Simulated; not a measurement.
# LiVO2: parallel and opposed starts, part 2 of 2

Aim: find out whether LiVO2 carries moments, and which collinear order costs least.

Plane-wave spin-polarised DFT; first run at PBEsol with U = 3.2 eV on V d; each input names its own settings.

So far, largest site moment (μB): step 2 (run 1 (ferro +)) 1.50; step 3 (run 2 (antiferro q=(0,0,1/2) +−)) 1.43.

### Step 4. Order 3, typed as antiferro q=(1/2,1/2,1/2) +−

Level of this step: PBEsol with U = 3.2 eV on V d; plane-wave spin-polarised DFT, collinear, PAW, self-consistent single point; PAW set soft_1.

The density is converged from the given moments; the state reached depends on that start.

To compare like with like, the orbital state of the lowest run so far is carried over.

This order needs a doubled cell of 8 atoms.

This run holds the same structure in another cell (a 5.190 → 10.380 Å, b 5.190 → 9.984 Å, c 10.380 → 9.984 Å, α 31.7 → 16.3°, β 31.7 → 15.9°, γ 31.7 → 15.9°).

Contents of input.yaml:

```yaml
crystal:
  lattice:
    - [2.8373, 1.6381159188, 9.8489333334]
    - [0.0, 1.6381159188, 9.8489333334]
    - [1.41865, -0.8190579594, 9.8489333334]
  atoms:
    - { symbol: Li, position: [0.0, 0.0, 0.0] }
    - { symbol: Li, position: [0.5, 0.0, 0.0] }
    - { symbol: V, position: [0.75, 0.5, 0.5], spin: 2.0 }
    - { symbol: V, position: [0.25, 0.5, 0.5], spin: -2.0 }
    - { symbol: O, position: [0.8791, 0.2418, 0.2418] }
    - { symbol: O, position: [0.3791, 0.2418, 0.2418] }
    - { symbol: O, position: [0.6209, 0.7582, 0.7582] }
    - { symbol: O, position: [0.1209, 0.7582, 0.7582] }
magnetization:
  spin_polarized: true
kpoints:
  mp_grid: { grid: [6, 12, 12] }
hamiltonian:
  xc: pbesol
  hubbard:
    occupation_matrices:
      a1_more:
        matrix:
          - [0.1982, 0.0, 0.1011, 0.1413, 0.0]
          - [0.0, 0.5668, 0.0, 0.0, 0.3496]
          - [0.1011, 0.0, 0.5333, 0.323, 0.0]
          - [0.1413, 0.0, 0.323, 0.6418, 0.0]
          - [0.0, 0.3496, 0.0, 0.0, 0.6704]
      a1_less:
        matrix:
          - [0.1201, 0.0, 0.0085, -0.0031, 0.0]
          - [0.0, 0.1959, 0.0, 0.0, -0.0602]
          - [0.0085, 0.0, 0.1764, -0.0608, 0.0]
          - [-0.0031, 0.0, -0.0608, 0.1363, 0.0]
          - [0.0, -0.0602, 0.0, 0.0, 0.1353]
    sites:
      - { site: 2, l: d, u_eff: 3.2, starting_ns: [{ spin: up, occupation_matrix: a1_more }, { spin: down, occupation_matrix: a1_less }] }
      - { site: 3, l: d, u_eff: 3.2, starting_ns: [{ spin: up, occupation_matrix: a1_less }, { spin: down, occupation_matrix: a1_more }] }
    projectors: ortho-atomic
  pseudopotentials: { kind: paw, paw: { folder: soft_1 }, xc_functional: pbe }
scf:
  occupations: { method: fermi_dirac, width: 0.05 }
  lower_state_search: "off"
checkpoint:
  write: ground.run
  compress: false
  write_wavefunctions: false
  write_every: 100000
```

Command:

```sh
$ dft run input.yaml --threads 4 --pin off --max-ram 8192MiB --backend cpu --events-out ev --progress --plain --runs-dir out
```

Numbers of over 12 decimals in the logs are rounded to 6 here.

Output:

```text
Warning: crystal.symmetry: narrowed to the stabiliser of the occupation matrices — unitary ops 12 → 4, anti-unitary 12 → 4; lowered by the specified shells (site 2, l: d), (site 3, l: d); largest admitted image defect 1.1e-15, smallest excluded 2.1e-1 — at a splitting's scale: the group the occupation matrices' own texture admits
[...]
Crystal: 8 atoms, lattice volume = 68.664 Å³
[...]
Free energy (F): -8423.255316 eV
[...]
Internal energy: -8423.255316 eV  (E = F + TS)
E sigma→0 (E₀):  -8423.255316 eV
Entropy (-TS):   -0.000000 eV (-0.000 meV/atom)
Fermi energy:    11.939269 eV
[...]
--- Specified on-site occupations, and those of the state reported ---
  electrons in the specified blocks: 6.7490 specified, 6.7502 found
[...]
Occupation matrices written to <dir>
[key lines of the parts left out:]
SCF converged after 16 iterations
Magnetization: 0.0000 μB (28.0000 up, 28.0000 down)
```

Elapsed: 19 s, on 4 threads of Arm Neoverse V1, shared host; peak memory 1.1 GiB.

Site moment by atom:

```csv
atom,site moment (μB)
Li1,0.00
Li2,0.00
V3,1.50
V4,-1.50
O5,-0.02
O6,0.02
O7,-0.02
O8,0.02
```

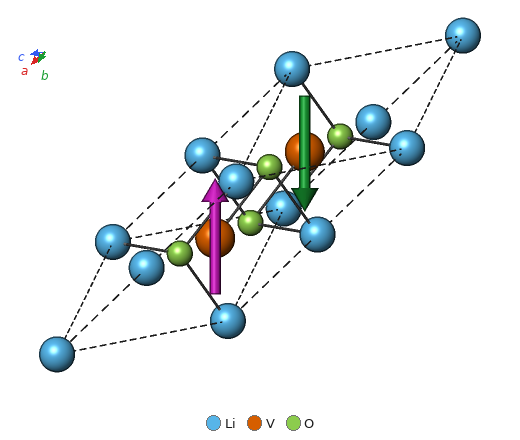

Site moment as arrows, the longest 1.50 μB. Up and down stand for the sign. Arrows give size and sign along the axis of quantisation, drawn up and down the page. The two directions have two colours. Bonds to atoms that aren't drawn are left out. Some periodic images of atoms are drawn too.

The run ends antiferromagnetic, with moments up to 1.50 μB, 0.284 meV an atom below the first run in free energy.

### Step 5. Start 4: antiferro q=(0,1/2,1/2) +−

To compare like with like, the orbital state of the lowest run so far is carried over.

The cell is doubled to 8 atoms to hold this order.

This run holds the same structure in another cell (a 10.380 → 5.190 Å, b 9.984 → 10.380 Å, α 16.3 → 15.9°, β 15.9 → 27.8°, γ 15.9 → 31.7°).

input.yaml, the sections that differ from step 4:

```yaml
crystal:
  lattice:
    - [1.41865, 0.8190579594, 4.9244666667]
    - [-2.8373, 1.6381159188, 9.8489333334]
    - [-1.41865, -0.8190579594, 9.8489333334]
  atoms:
    - { symbol: Li, position: [0.0, 0.0, 0.0] }
    - { symbol: Li, position: [0.0, 0.5, 0.0] }
    - { symbol: V, position: [0.5, 0.0, 0.5], spin: 2.0 }
    - { symbol: V, position: [0.5, 0.5, 0.5], spin: -2.0 }
    - { symbol: O, position: [0.2418, 0.0, 0.2418] }
    - { symbol: O, position: [0.2418, 0.5, 0.2418] }
    - { symbol: O, position: [0.7582, 0.0, 0.7582] }
    - { symbol: O, position: [0.7582, 0.5, 0.7582] }
kpoints:
  mp_grid: { grid: [12, 6, 12] }
# magnetization, hamiltonian, scf, checkpoint: as in step 4
```

Output:

```text
[...]
Crystal: 8 atoms, lattice volume = 68.664 Å³
Basis set: ecut = 420 eV, 1347 PW (Γ), FFT grids on a1, a2−a3, −2a1+a3
Bands: 38, of which v1, the nominal top of the filled ones, is band 28 counted from 1 (27 counted from 0)
Symmetry: 2 space group operations
k-points: 436 of 864
[...]
Starting moments: Σ|m| = 4 μB on 2 of 8 sites
[...]
Free energy (F): -8423.381884 eV
[...]
Internal energy: -8423.381884 eV  (E = F + TS)
E sigma→0 (E₀):  -8423.381884 eV
Entropy (-TS):   -0.000000 eV (-0.000 meV/atom)
Fermi energy:    11.685829 eV
[...]
--- Specified on-site occupations, and those of the state reported ---
  electrons in the specified blocks: 6.7490 specified, 6.7490 found
[...]
Occupation matrices written to <dir>
[key lines of the parts left out:]
SCF converged after 22 iterations
Magnetization: 0.0000 μB (28.0000 up, 28.0000 down)
```

Run time: 40 s. Hardware: 4 threads; peak memory 1.7 GiB.

The run ends antiferromagnetic, with moments up to 1.43 μB, 16.1 meV an atom below the first run in free energy.

### Step 6. Run 5 (antiferro q=(0,0,1/2) +−)

The same order again, its shells started from the orbital state of the lowest run.

Contents of input.yaml:

```yaml
crystal:
  lattice:
    - [1.41865, 0.8190579594, 4.9244666667]
    - [-1.41865, 0.8190579594, 4.9244666667]
    - [0.0, -3.2762318376, 9.8489333334]
  atoms:
    - { symbol: Li, position: [0.0, 0.0, 0.0] }
    - { symbol: Li, position: [0.0, 0.0, 0.5] }
    - { symbol: V, position: [0.5, 0.5, 0.25], spin: 2.0 }
    - { symbol: V, position: [0.5, 0.5, 0.75], spin: -2.0 }
    - { symbol: O, position: [0.2418, 0.2418, 0.1209] }
    - { symbol: O, position: [0.2418, 0.2418, 0.6209] }
    - { symbol: O, position: [0.7582, 0.7582, 0.3791] }
    - { symbol: O, position: [0.7582, 0.7582, 0.8791] }
magnetization:
  spin_polarized: true
kpoints:
  mp_grid: { grid: [12, 12, 6] }
hamiltonian:
  xc: pbesol
  hubbard:
    occupation_matrices:
      a1_more:
        matrix:
          - [0.1984, -0.0875, -0.0505, -0.0706, -0.1223]
          - [-0.0875, 0.5416, -0.0145, -0.0115, 0.3297]
          - [-0.0505, -0.0145, 0.5584, 0.343, -0.0115]
          - [-0.0706, -0.0115, 0.343, 0.6633, -0.0124]
          - [-0.1223, 0.3297, -0.0115, -0.0124, 0.6489]
      a1_less:
        matrix:
          - [0.12, -0.0074, -0.0043, 0.0016, 0.0027]
          - [-0.0074, 0.1813, -0.0085, -0.0002, -0.0606]
          - [-0.0043, -0.0085, 0.191, -0.0604, -0.0002]
          - [0.0016, -0.0002, -0.0604, 0.1355, 0.0005]
          - [0.0027, -0.0606, -0.0002, 0.0005, 0.1361]
    sites:
      - { site: 2, l: d, u_eff: 3.2, starting_ns: [{ spin: up, occupation_matrix: a1_more }, { spin: down, occupation_matrix: a1_less }] }
      - { site: 3, l: d, u_eff: 3.2, starting_ns: [{ spin: up, occupation_matrix: a1_less }, { spin: down, occupation_matrix: a1_more }] }
    projectors: ortho-atomic
  pseudopotentials: { kind: paw, paw: { folder: soft_1 }, xc_functional: pbe }
scf:
  occupations: { method: fermi_dirac, width: 0.05 }
  lower_state_search: "off"
checkpoint:
  write: ground.run
  compress: false
  write_wavefunctions: false
  write_every: 100000
```

Output:

```text
[...]
Crystal: 8 atoms, lattice volume = 68.664 Å³
Basis set: ecut = 420 eV, 1341 PW (Γ), FFT grids on a1−a2, a2, −a1−a2+a3
Bands: 38, of which v1, the nominal top of the filled ones, is band 28 counted from 1 (27 counted from 0)
Symmetry: 2 space group operations
k-points: 436 of 864
[...]
Starting moments: Σ|m| = 4 μB on 2 of 8 sites
[...]
Free energy (F): -8423.381708 eV
[...]
Internal energy: -8423.381708 eV  (E = F + TS)
E sigma→0 (E₀):  -8423.381708 eV
Entropy (-TS):   -0.000000 eV (-0.000 meV/atom)
Fermi energy:    11.689359 eV
[...]
--- Specified on-site occupations, and those of the state reported ---
  electrons in the specified blocks: 6.7490 specified, 6.7490 found
[...]
Occupation matrices written to <dir>
[key lines of the parts left out:]
SCF converged after 22 iterations
Magnetization: 0.0000 μB (28.0000 up, 28.0000 down)
```

Elapsed: 39 s, on 4 threads; peak memory 1.7 GiB; 2.6 min of CPU time.

The run ends antiferromagnetic, with moments up to 1.43 μB, 16.1 meV an atom below the first run in free energy.

It ends on the same state as the earlier run of this order.

### Step 7. Run 6 (antiferro q=(1/2,1/2,1/2) +−)

An open shell under U can end in several orbital states, so this order is run again from the occupation matrices of the lowest run so far.

input.yaml, the sections that differ from step 6:

```yaml
crystal:
  lattice:
    - [2.8373, 1.6381159188, 9.8489333334]
    - [0.0, 1.6381159188, 9.8489333334]
    - [1.41865, -0.8190579594, 9.8489333334]
  atoms:
    - { symbol: Li, position: [0.0, 0.0, 0.0] }
    - { symbol: Li, position: [0.5, 0.0, 0.0] }
    - { symbol: V, position: [0.75, 0.5, 0.5], spin: 2.0 }
    - { symbol: V, position: [0.25, 0.5, 0.5], spin: -2.0 }
    - { symbol: O, position: [0.8791, 0.2418, 0.2418] }
    - { symbol: O, position: [0.3791, 0.2418, 0.2418] }
    - { symbol: O, position: [0.6209, 0.7582, 0.7582] }
    - { symbol: O, position: [0.1209, 0.7582, 0.7582] }
kpoints:
  mp_grid: { grid: [6, 12, 12] }
# magnetization, hamiltonian, scf, checkpoint: as in step 6
```

Output:

```text
[...]
Crystal: 8 atoms, lattice volume = 68.664 Å³
Basis set: ecut = 420 eV, 1353 PW (Γ), FFT grids on a1−a3, a2−a3, a3
Bands: 38, of which v1, the nominal top of the filled ones, is band 28 counted from 1 (27 counted from 0)
Symmetry: 2 space group operations
k-points: 436 of 864
[...]
Starting moments: Σ|m| = 4 μB on 2 of 8 sites
[...]
Free energy (F): -8423.255316 eV
[...]
Internal energy: -8423.255316 eV  (E = F + TS)
E sigma→0 (E₀):  -8423.255316 eV
Entropy (-TS):   -0.000000 eV (-0.000 meV/atom)
Fermi energy:    11.939271 eV
[...]
--- Specified on-site occupations, and those of the state reported ---
  electrons in the specified blocks: 6.7490 specified, 6.7502 found
[...]
Occupation matrices written to <dir>
[key lines of the parts left out:]
SCF converged after 16 iterations
Magnetization: 0.0000 μB (28.0000 up, 28.0000 down)
```

Wall time 33 s (4 threads); peak memory 1.8 GiB.

The run ends antiferromagnetic, with moments up to 1.50 μB, 0.284 meV an atom below the first run in free energy.

It ends on the same state as the earlier run of this order.

### Step 8. Run 7 (ferro +)

The same order again, its shells started from the orbital state of the lowest run.

Contents of input.yaml:

```yaml
crystal:
  lattice:
    - [1.41865, 0.8190579594, 4.9244666667]
    - [-1.41865, 0.8190579594, 4.9244666667]
    - [0.0, -1.6381159188, 4.9244666667]
  atoms:
    - { symbol: Li, position: [0.0, 0.0, 0.0] }
    - { symbol: V, position: [0.5, 0.5, 0.5], spin: 2.0 }
    - { symbol: O, position: [0.2418, 0.2418, 0.2418] }
    - { symbol: O, position: [0.7582, 0.7582, 0.7582] }
magnetization:
  spin_polarized: true
kpoints:
  mp_grid: { grid: [12, 12, 12] }
hamiltonian:
  xc: pbesol
  hubbard:
    occupation_matrices:
      a1_more:
        matrix:
          - [0.1984, -0.0875, -0.0505, -0.0706, -0.1223]
          - [-0.0875, 0.5416, -0.0145, -0.0115, 0.3297]
          - [-0.0505, -0.0145, 0.5584, 0.343, -0.0115]
          - [-0.0706, -0.0115, 0.343, 0.6633, -0.0124]
          - [-0.1223, 0.3297, -0.0115, -0.0124, 0.6489]
      a1_less:
        matrix:
          - [0.12, -0.0074, -0.0043, 0.0016, 0.0027]
          - [-0.0074, 0.1813, -0.0085, -0.0002, -0.0606]
          - [-0.0043, -0.0085, 0.191, -0.0604, -0.0002]
          - [0.0016, -0.0002, -0.0604, 0.1355, 0.0005]
          - [0.0027, -0.0606, -0.0002, 0.0005, 0.1361]
    sites:
      - { site: 1, l: d, u_eff: 3.2, starting_ns: [{ spin: up, occupation_matrix: a1_more }, { spin: down, occupation_matrix: a1_less }] }
    projectors: ortho-atomic
  pseudopotentials: { kind: paw, paw: { folder: soft_1 }, xc_functional: pbe }
scf:
  occupations: { method: fermi_dirac, width: 0.05 }
  lower_state_search: "off"
checkpoint:
  write: ground.run
  compress: false
  write_wavefunctions: false
  write_every: 100000
```

Output:

```text
[...]
Crystal: 4 atoms, lattice volume = 34.332 Å³
Basis set: ecut = 420 eV, 671 PW (Γ), FFT grids on a1−a3, a2−a3, a3
Bands: 19, of which v1, the nominal top of the filled ones, is band 14 counted from 1 (13 counted from 0)
Symmetry: 2 space group operations
k-points: 868 of 1728
[...]
Starting moments: Σ|m| = 2 μB on 1 of 4 sites
[...]
Free energy (F): -4211.626520 eV
[...]
Internal energy: -4211.626520 eV  (E = F + TS)
E sigma→0 (E₀):  -4211.626520 eV
Entropy (-TS):   -0.000000 eV (-0.000 meV/atom)
Fermi energy:    11.937129 eV
[...]
--- Specified on-site occupations, and those of the state reported ---
  electrons in the specified blocks: 3.3745 specified, 3.3748 found
[...]
Occupation matrices written to <dir>
[key lines of the parts left out:]
SCF converged after 19 iterations
Magnetization: 2.0000 μB (15.0000 up, 13.0000 down)
```

The job ended after 32 s (4 threads; peak memory 1.2 GiB; 2.1 min of CPU time).

The run ends ferromagnetic, with moments up to 1.50 μB.

It ends on the same state as the earlier run of this order.

### Step 9. Energies of the orders

Lowest of the starts tried; no proof of the ground state. Ranking, by row:

| typed order | final state | order kept | energy over the lowest (meV an atom) | energy (meV a magnetic atom) | largest moment (μB) | net moment (μB a cell) | atoms |
| --- | --- | --- | --- | --- | --- | --- | --- |
| antiferro q=(0,1/2,1/2) +- | antiferromagnetic | yes | 0 | 0 | 1.43 | 0 | 8 |
| antiferro q=(0,0,1/2) +- | antiferromagnetic | yes | 0.022 | 0.088 | 1.43 | 0 | 8 |
| antiferro q=(1/2,1/2,1/2) +- | antiferromagnetic | yes | 15.82 | 63.28 | 1.497 | 0 | 8 |
| ferro + | ferromagnetic | yes | 16.11 | 64.42 | 1.498 | 2 | 4 |

### Step 10. Results

- lowest state found: antiferromagnetic (typed antiferro q=(0,1/2,1/2) +−)
- largest site moment in that state: 1.43 μB
- net moment a cell in that state: 0 μB
- next state: antiferromagnetic, 0.0880 meV a magnetic atom higher

What this shows: Of the runs that finished, the antiferromagnetic state from the start «antiferro q=(0,1/2,1/2) +−» lies lowest, with moments up to 1.43 μB, 0.088 meV a magnetic atom below the next, another antiferromagnetic state. The two lowest states lie so close that the mesh, the functional or spin–orbit coupling could swap them. The moments on V change by no more than 5 % between the orders, so they keep their size.

What this leaves open: Only 4 distinct end states were reached, which is no proof of the ground state: further patterns and wavevectors are not in the ranking. The cell is a database entry; whether it is the phase that this substance takes at low temperature was not checked, so the results belong to this structure alone. The program's own search for lower states was off in the run that this rests on.

[Logs and program files are shortened in this print: banners, set-up blocks, solver, clock and traceback lines can be left out without a mark of their own.]

[Logs are printed without paths, hosts, clocks, repeated set-up lines and the standing remarks that a program may print on its own settings, such as how far it seeks lower states.]

[Hosts, paths, dates, database ids (printed as entryN), source tags and the programs' standing remarks are cut or masked in the printed files.]

[Where a cell is said to come from a database of computed structures, the database is the Materials Project.]
